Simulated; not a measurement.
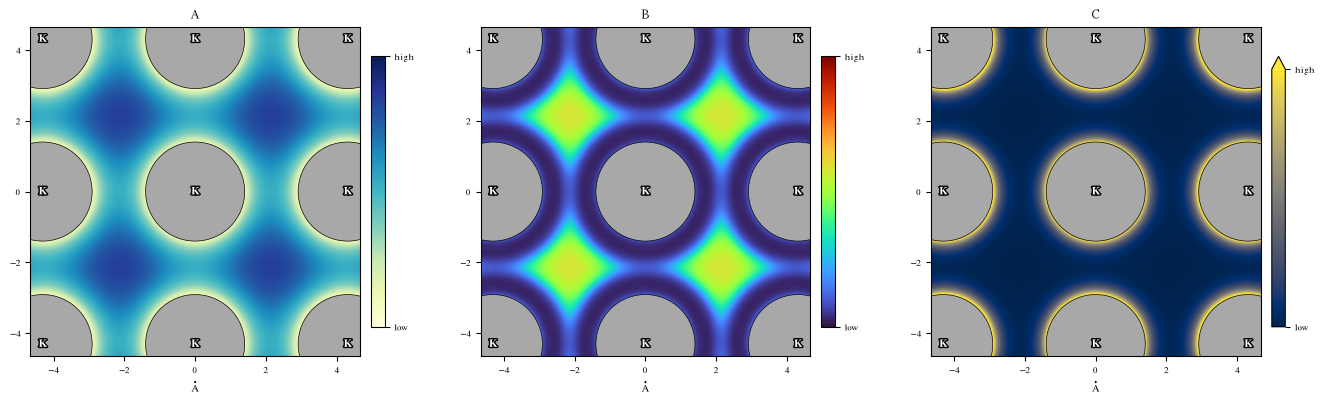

K: 3 fields on the (001) plane of the conventional cell, with unlabelled colour scales. Grey discs cover the atomic cores.

Space group Pm-3m; a structure from a database of computed crystals, not necessarily the ambient phase; computed without spin polarisation.

The calculation used an electronic-structure code, DFT r2SCAN, scalar-relativistic, plane waves, PAW.

**The panels show electron localisation function, electrostatic potential energy of an electron and valence pseudo-density in some order. Assign them.**

Panel A: electrostatic potential energy of an electron (low next to the atoms, rising into the space between them). Panel B: electron localisation function. Panel C: valence pseudo-density. From the grid: K–K (4.31 Å): ρ at the midpoint is about 0.02 e/Å³; the ELF is about 0.10 at the midpoint; no localised pair shows between them.

Timing: the r2SCAN single point behind this took 1.7 s of wall time on one thread of AMD EPYC 9R45 (Zen 5), with a peak memory of 0.52 GiB. The host was shared, and the program was a development build.
